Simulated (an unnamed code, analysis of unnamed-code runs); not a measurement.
**Charge state 0 of V_Cl (F centre) in NaCl (Fm-3m)**

One charge state (0) of a vacancy in NaCl (Fm-3m), run in a cell of 128 host atoms with 1 Cl taken out.

Program: the unnamed code. Level of theory: plane-wave PAW DFT, PBEsol; relaxation and single points of a defect supercell. Results are calculated unless marked as measured.

### 1. The starting structure

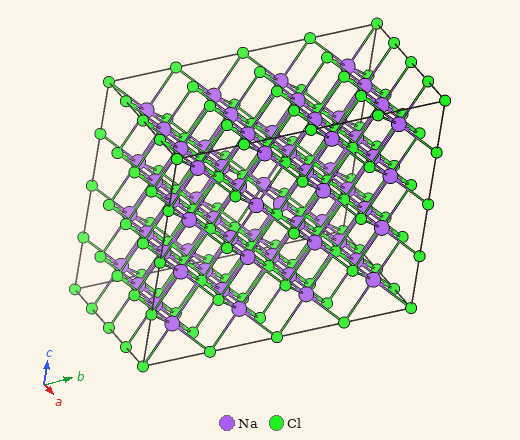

The starting structure, seen slightly off an axis (sodium purple, chlorine green). Bonds to atoms that aren't drawn are left out. Some periodic images of atoms are drawn too.

The cell holds 127 atoms: 64 Na and 63 Cl. Cell: a = 15.839 Å, b = 15.839 Å, c = 15.839 Å, α = 60.0°, β = 60.0°, γ = 60.0°. It derives from NaCl (space group Fm-3m). Nearest the centre at fractional (0.375, 0.625, 0.375): Na60 at 2.80 Å, Na58 at 2.80 Å, Na52 at 2.80 Å, Na84 at 2.80 Å, Na90 at 2.80 Å, Na82 at 2.80 Å, Cl50 at 3.96 Å, Cl28 at 3.96 Å.

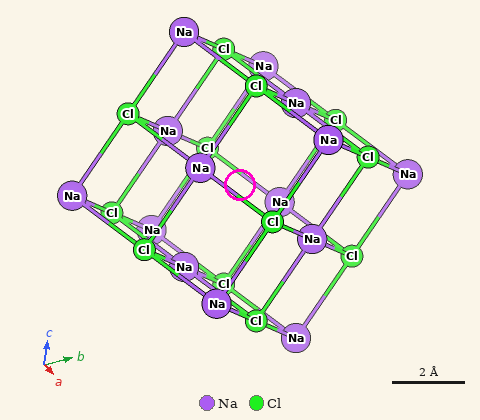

The atoms within 5 Å of the centre. A ring marks the centre wherever it is empty.

The host's dielectric constants go in as inputs: 2.57 for the electrons alone, 6.01 with the ions, from a response run on this crystal (DFPT, PBEsol) at that run's own cell.

The cell's shortest repeat is 15.8 Å.

The run is spin-polarised, with the moment locked to 1 μB.

### 2. Relaxation, PBEsol

Each atom starts 0.05 Å or so off its site in a random direction: a symmetric start keeps its symmetry, and would miss off-centre moves and Jahn–Teller distortions. Forces are taken at the zone centre alone. The electron count is odd, so at least one spin is unpaired; this run locks the moment at 1 μB.

q0_M1.relax_smeared/input.yaml

```yaml
crystal:
  lattice:
    - [0.0, 2.8, 2.8]
    - [2.8, 0.0, 2.8]
    - [2.8, 2.8, 0.0]
  atoms:
    - { symbol: Na, position: [0.0, 0.0, 0.0] }
    - { symbol: Cl, position: [0.5, 0.5, 0.5] }
  supercell: [4, 4, 4]
  defects: [{ vacancy: 51 }]
basis:
  ecutwfc: 420
  xc_grid: 2
hamiltonian:
  xc: pbesol
kpoints:
  mp_grid: { grid: [1, 1, 1] }
magnetization:
  spin_polarized: true
  initial_magnetization: 1
  spin_locking: { lock_magnetization: hard }
scf:
  occupations: { method: fermi_dirac, width: 0.01 }
  max_iter: 100
output:
  forces: true
  charged_corrections: { epsilon: 2.57, static_epsilon: 6.01 }
relax:
  f_tol: 0.01
  max_steps: 80
  random_displacement: { amplitude: 0.05, seed: 7 }
checkpoint:
  write: "../q0_M1.relax_smeared.run"
  compress: false
  write_wavefunctions: true
  write_every: 100000
```

Command:

```sh
$ dft run input.yaml --threads 4 --pin off --max-ram 18841MiB --backend cpu --events-out ev --progress --plain --runs-dir out
```

Numbers of over 12 decimals in the logs are rounded to 6 here.

The log of the run:

```text
[... repeated set-up lines and file paths are left out, and long positions are rounded to six places ...]
Engine: dft, aarch64-unknown-linux-gnu
Pseudopotentials: kind: paw
Pseudopotential: Na, paw, valence charge 9, recommended cutoff 420 eV (normal), Na.paw
Pseudopotential: Cl, paw, valence charge 7, recommended cutoff 420 eV (normal), Cl.paw
Functional definition: PBEsol
  exchange = pbesol_x
  correlation = pbesol_c
Crystal: 127 atoms, lattice volume = 2809.856 Å³
Basis set: ecut = 420 eV, 55009 PW (Γ), exchange–correlation on 216×216×216 points (8 copies of the dense FFT grid, shifted against one another)
Bands: 636, of which v1, the nominal top of the filled ones, is band 509 counted from 1 (508 counted from 0)
Symmetry: 1 space group operations
k-points: 1
Non-local potential: Na, projectors of the file, l = 0: 3, l = 1: 2, l = 2: 1
Non-local potential: Cl, projectors of the file, l = 0: 2, l = 1: 2, l = 2: 2
PAW form: soft (Blöchl's): semilocal exchange-correlation on the pseudo side does not see the compensation charge
PAW frozen core: Na, regenerated for the run's functional, and the local potential with it (the file was generated under x = pbe(κ = 0.804, μ = 0.219515), c = pbe(β = 0.066725))
PAW frozen core: Cl, regenerated for the run's functional, and the local potential with it (the file was generated under x = pbe(κ = 0.804, μ = 0.219515), c = pbe(β = 0.066725))
PAW one-centre angular grid: Na, 110 points (default); XC on 64 Gauss nodes
PAW one-centre angular grid: Cl, 110 points (default); XC on 64 Gauss nodes
Initial density: superposition of atomic densities (chi_scale 0.1, normalization cell, long waves kept (reshape's long-wave potential 0.30 eV rms))
Starting moments: Σ|m| = 1 μB on 127 of 127 sites
Initial wavefunctions: pseudopotential atomic-orbital guess
Functional: x = pbesol(κ = 0.804, μ = 0.123457), c = pbesol(β = 0.046)
SCF iter   1: F=—  HF=-161575.128459 eV  |F-HF|=—  |Δ(HF+E_count)|=         —  Δρ=3.52e-2 (↑3.44e-2 ↓3.52e-2)  dr2=1.26e2  dr2_m=3.42e-2  M=1.000 μB ∫|m|=1.024 μB  β_m=0.30  ethr=3.10e-3  ⟨swp⟩=6.0  Hψ=4550  notcnv=0  defer=114
preconditioner: auto → Resta (q_TF=auto, 2.303 Å⁻¹)  ε∞=3.0  [insulator: Δε(μ)=1.904 eV  Ē_g=11.248 eV  σ=0.010 eV  W_gap=1.00  n_scr=560 (ndim 8)  ℏωp=15.7 eV  f_vac=0.001  D(μ)=0.00/eV (n_scr^D=0)  ε∞_Penn≈3.0]
spin=Collinear: Resta preconditioning applied to the charge; magnetization (m = ρ↑ − ρ↓) channel mixes plain (no charge-response kernel on spin).
SCF iter   2: F=—  HF=-161536.536847 eV  |F-HF|=—  |Δ(HF+E_count)|=    3.86e1  Δρ=2.08e-2 (↑2.02e-2 ↓2.08e-2)  dr2=4.93e1  dr2_m=1.84e-2  M=1.000 μB ∫|m|=1.019 μB  β_m=0.52  ethr=3.10e-3  ⟨swp⟩=2.0  Hψ=2362  notcnv=0  defer=246
SCF iter   3: F=—  HF=-161513.772597 eV  |F-HF|=—  |Δ(HF+E_count)|=    2.28e1  Δρ=4.19e-3 (↑4.13e-3 ↓4.19e-3)  dr2=2.70e0  dr2_m=7.97e-4  M=1.000 μB ∫|m|=1.056 μB  β_m=0.76  ethr=3.10e-3  ⟨swp⟩=3.0  Hψ=2952  notcnv=0  defer=242
SCF iter   4: F=—  HF=-161512.666402 eV  |F-HF|=—  |Δ(HF+E_count)|=    1.11e0  Δρ=6.51e-4 (↑6.11e-4 ↓6.51e-4)  dr2=6.79e-2  dr2_m=8.89e-5  M=1.000 μB ∫|m|=1.025 μB  β_m=0.84  ethr=2.66e-4  ⟨swp⟩=4.0  Hψ=1980  notcnv=0  defer=238
SCF iter   5: F=—  HF=-161512.688109 eV  |F-HF|=—  |Δ(HF+E_count)|=   2.17e-2  Δρ=3.39e-4 (↑3.37e-4 ↓3.39e-4)  dr2=7.82e-3  dr2_m=7.42e-6  M=1.000 μB ∫|m|=1.019 μB  β_m=0.85  ethr=6.68e-6  ⟨swp⟩=3.5  Hψ=2081  notcnv=0  defer=238
SCF iter   6: F=—  HF=-161512.692809 eV  |F-HF|=—  |Δ(HF+E_count)|=   4.70e-3  Δρ=6.46e-5 (↑6.28e-5 ↓6.46e-5)  dr2=6.58e-4  dr2_m=1.99e-7  M=1.000 μB ∫|m|=1.020 μB  β_m=0.92  ethr=7.69e-7  ⟨swp⟩=2.5  Hψ=2068  notcnv=0  defer=238
SCF iter   7: F=—  HF=-161512.693917 eV  |F-HF|=—  |Δ(HF+E_count)|=   1.11e-3  Δρ=1.32e-5 (↑1.30e-5 ↓1.32e-5)  dr2=1.42e-5  dr2_m=3.19e-8  M=1.000 μB ∫|m|=1.020 μB  β_m=0.96  ethr=6.47e-8  ⟨swp⟩=2.0  Hψ=1779  notcnv=0  defer=238
SCF iter   8: F=-161512.693952 eV  HF=-161512.693953 eV  |F-HF|=7.34e-7  |Δ(HF+E_count)|=   3.60e-5  Δρ=2.10e-6 (↑2.01e-6 ↓2.10e-6)  dr2=4.30e-7  dr2_m=1.27e-9  M=1.000 μB ∫|m|=1.020 μB  ethr=2.46e-10  ⟨swp⟩=3.5  Hψ=3315  notcnv=0
SCF 1 converged in 8 iterations: F = -161512.693952 eV  dr2 = 4.30e-7
  greatest PAW one-centre occupation: 0.999 electrons in one spin orbital (limit 2), on the Na atom at site 2 (counted from 0), in its partial waves of l = 0
relax step   1: F+E_penalty+E_count = -161512.69395181 eV  Δ(F+E_penalty+E_count) = +0.000e0 eV  max|allowed force component| = 1.949e-1 eV/Å  Δτ_max = 0.0000 Å  (8 SCF iters, dr2 threshold 2.50e-6 eV, accepted)
[... the SCF cycles and remarks between the steps are left out from here to the last step ...]
relax step   2: F+E_penalty+E_count = -161513.03129022 eV  Δ(F+E_penalty+E_count) = -3.373e-1 eV  max|allowed force component| = 8.941e-2 eV/Å  Δτ_max = 0.0721 Å  (6 SCF iters, dr2 threshold 2.37e-6 eV, accepted)
relax step   3: F+E_penalty+E_count = -161513.09296380 eV  Δ(F+E_penalty+E_count) = -6.167e-2 eV  max|allowed force component| = 4.300e-3 eV/Å  Δτ_max = 0.0431 Å  (6 SCF iters, dr2 threshold 5.00e-7 eV, accepted)
iter 1 solved again at ethr=2.00e-11 eV; its pass at ethr=3.10e-3 eV (dr2=2.03e-7 eV) is discarded
SCF iter   1: F=—  HF=-161513.092964 eV  |F-HF|=—  |Δ(HF+E_count)|=         —  Δρ=1.37e-6 (↑1.37e-6 ↓1.35e-6)  dr2=2.03e-7  dr2_m=4.53e-10  M=1.000 μB ∫|m|=1.022 μB  β_m=0.30  ethr=2.00e-11  ⟨swp⟩=1.0  Hψ=3532  notcnv=0  defer=238
SCF iter   2: F=—  HF=-161513.092964 eV  |F-HF|=—  |Δ(HF+E_count)|=   2.98e-8  Δρ=9.75e-7 (↑9.75e-7 ↓9.63e-7)  dr2=1.18e-7  dr2_m=2.55e-10  M=1.000 μB ∫|m|=1.022 μB  β_m=0.65  ethr=2.00e-11  ⟨swp⟩=2.0  Hψ=1110  notcnv=0  defer=238
SCF iter   3: F=-161513.092964 eV  HF=-161513.092964 eV  |F-HF|=6.29e-9  |Δ(HF+E_count)|=   8.73e-8  Δρ=2.02e-7 (↑2.02e-7 ↓2.01e-7)  dr2=8.47e-9  dr2_m=8.72e-12  M=1.000 μB ∫|m|=1.022 μB  ethr=9.83e-12  ⟨swp⟩=3.0  Hψ=3254  notcnv=0
SCF 4 converged in 3 iterations: F = -161513.092964 eV  dr2 = 8.47e-9
relax step   4: F+E_penalty+E_count = -161513.09296386 eV  Δ(F+E_penalty+E_count) = -6.106e-8 eV  max|allowed force component| = 4.311e-3 eV/Å  Δτ_max = 0.0000 Å  (3 SCF iters, accepted)
NSCF: frozen V_eff on 1 k-points
the band table was solved once a step of the walk had ended and its energy, with any forces and stress, was formed, with the checks that follow a solve (4913 applications of the Hamiltonian). They found nothing against the state; [...]
SCF converged after 3 iterations
Magnetization: 1.0000 μB (509.0000 up, 508.0000 down)
Absolute magnetization: 1.0231 μB (∫|ρ↑−ρ↓|, with the PAW one-centre terms)
Spin contamination: 0.0007 ħ² per cell (⟨S²⟩ above its minimum at these occupations)
Per-site moments (μB) at R_I (Å): [(0.000162304, 1.153835), (0.000137296, 1.154029), (0.000649993, 1.154009), [... 124 left out ...]
Free energy (F): -161513.092964 eV
Harris-Foulkes:  -161513.092964 eV  (|F-HF|=6.29e-9)
Internal energy: -161513.092964 eV  (E = F + TS)
E sigma→0 (E₀):  -161513.092964 eV
Fermi energy:    5.562274 (↑ 5.778170, ↓ 3.532942) eV
--- Per-component energies (eV) ---
  E_band       = -14848.274113
  E_kinetic    = 17927.473932
  E_local      = -97606.310148  (includes V_loc(G=0)·N_el)
  E_nonlocal   = 9239.889969
  E_hartree    = 34398.063434
  E_xc         = -9173.487302
  E_vxc        = -10876.748138  (∫ρ·V_xc dr)
  E_paw        = -56658.678301  (= ΣΔE_a)
  E_vpaw       = -2328.712150  (= ΣTr[D̂ρ^β])
  E_aug_tail   = 0.005048  (compensation charges beyond the density's cutoff)
  E_ewald      = -59648.491221
  E_core_change = 8.441624  (= ΣΔE_core)
  E_smearing   = -0.000000  (= −TS)
  E_closure    = 0.000000  (closes the sum)
  Σ components = -161513.092964   (vs F -161513.092964, Δ=0.00e0)
--- Forces (eV/Å), atoms counted from 1 ---
  atom   1  Na    -0.00033439     0.00158293    -0.00012993
  atom   2  Cl     0.00141040    -0.00095884     0.00124142
  [... 17 atoms left out ...]
  atom  20  Cl     0.00089778    -0.00102048    -0.00010808
  [... 1 atom left out ...]
  atom  22  Cl    -0.00136623    -0.00102140    -0.00116965
  [... 5 atoms left out ...]
  atom  28  Cl     0.00024637    -0.00057688     0.00154382
  [... 15 atoms left out ...]
  atom  44  Cl     0.00038849     0.00001741    -0.00096342
  [... 7 atoms left out ...]
  atom  52  Na    -0.00263340     0.00103318     0.00342791
  [... 5 atoms left out ...]
  atom  58  Na     0.00007065     0.00159708    -0.00128040
  [... 1 atom left out ...]
  atom  60  Na    -0.00007010    -0.00083994    -0.00121868
  [... 21 atoms left out ...]
  atom  82  Na     0.00222694     0.00052073    -0.00003260
  [... 1 atom left out ...]
  atom  84  Na    -0.00103992    -0.00114758     0.00047367
  [... 5 atoms left out ...]
  atom  90  Na    -0.00043234    -0.00005424    -0.00371258
  [... 37 atoms left out ...]
  max |Σ_I F_I| component: 5.96e-5 eV/Å
--- Band table (eV) ---
  k-point 0 ↑: bands = ["-47.4749", "-47.4744", "-47.4742", "-47.4739", [... 628 left out ...] "10.9087", "10.9966", "11.0228", "11.0275"]
  k-point 0 ↓: bands = ["-47.4668", "-47.4663", "-47.4661", "-47.4658", [... 628 left out ...] "10.9704", "11.0160", "11.0331", "11.0335"]
--- Relaxed structure (4 steps of the walk, 4 accepted, 0 SCFs on fresh bases) ---
  F+E_penalty+E_count = -161513.09296386 eV   max|allowed force component| = 4.311e-3 eV/Å
  atoms:
    - { symbol: Na, position: [-0.000168, 0.000258, -0.000132] }
    - { symbol: Cl, position: [0.124983, 0.125003, 0.125016] }
    [... 17 atoms left out ...]
    - { symbol: Cl, position: [0.125209, 0.625094, 0.374995] }
    [... 1 atom left out ...]
    - { symbol: Cl, position: [0.125143, 0.625178, 0.624842] }
    [... 5 atoms left out ...]
    - { symbol: Cl, position: [0.125207, 0.874781, 0.374993] }
    [... 15 atoms left out ...]
    - { symbol: Cl, position: [0.374898, 0.375362, 0.375076] }
    [... 7 atoms left out ...]
    - { symbol: Na, position: [0.249044, 0.499489, 0.500845] }
    [... 5 atoms left out ...]
    - { symbol: Na, position: [0.249353, 0.750810, 0.249220] }
    [... 1 atom left out ...]
    - { symbol: Na, position: [0.249404, 0.750723, 0.500606] }
    [... 21 atoms left out ...]
    - { symbol: Na, position: [0.500615, 0.499348, 0.249354] }
    [... 1 atom left out ...]
    - { symbol: Na, position: [0.500568, 0.499383, 0.500757] }
    [... 5 atoms left out ...]
    - { symbol: Na, position: [0.500757, 0.750912, 0.249204] }
    [... 37 atoms left out ...]
```

Run time: 6 min. Hardware: 4 threads of Arm Neoverse V1, shared host; peak memory 8.9 GiB.

Relaxation path:

```csv
step,energy less that of the first step (eV),largest force component (eV/Å)
1,0.0000,0.1949
2,-0.3373,0.0894
3,-0.3990,0.0043
4,-0.3990,0.0043
```

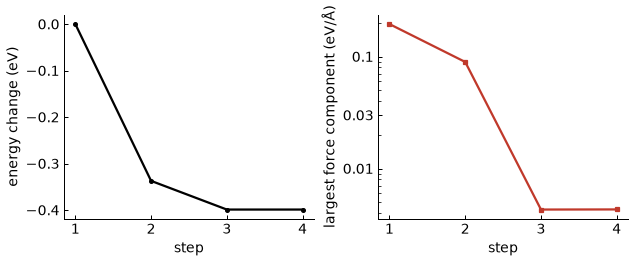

Energy and largest force along the relaxation.

The atoms that moved most (Å, from the sites as typed, ahead of the random displacement):

```csv
atom,dx,dy,dz,length
Na90,0.000,0.000,0.018,0.018
Na52,0.003,-0.001,-0.017,0.017
Na82,-0.016,0.000,-0.001,0.016
Na58,-0.001,-0.016,0.001,0.016
Na84,0.000,0.015,-0.001,0.015
Na60,0.014,0.000,0.001,0.014
Cl89,0.001,0.001,0.006,0.006
Cl81,0.004,0.000,-0.005,0.006
```

The largest force component ends at 0.0043 eV/Å, within the tolerance of 0.01 eV/Å. The energy fell by 0.40 eV, counted from the randomly displaced start.

The atoms nearest to the centre after the run:

```csv
atom,distance (Å)
Na82,2.815
Na84,2.815
Na60,2.815
Na58,2.816
Na52,2.816
Na90,2.819
Cl81,3.953
Cl44,3.954
Cl83,3.954
Cl46,3.955
Cl75,3.956
Cl50,3.956
Cl20,3.956
Cl53,3.956
Cl28,3.956
Cl57,3.957
```

(Continued in part 2 of 2.)

[Logs are printed without paths, hosts, clocks, repeated set-up lines and the standing remarks that a program may print on its own settings, such as how far it seeks lower states.]

[Hosts, paths, dates, database ids (printed as entryN), source tags and the programs' standing remarks are cut or masked in the printed files.]

[A defect's name tells the site on which it was built; relaxed atoms can leave that site.]

[For some hosts the program warned that the k-mesh of the response run may be too coarse for force constants and the static dielectric constant; such warnings are not shown here.]
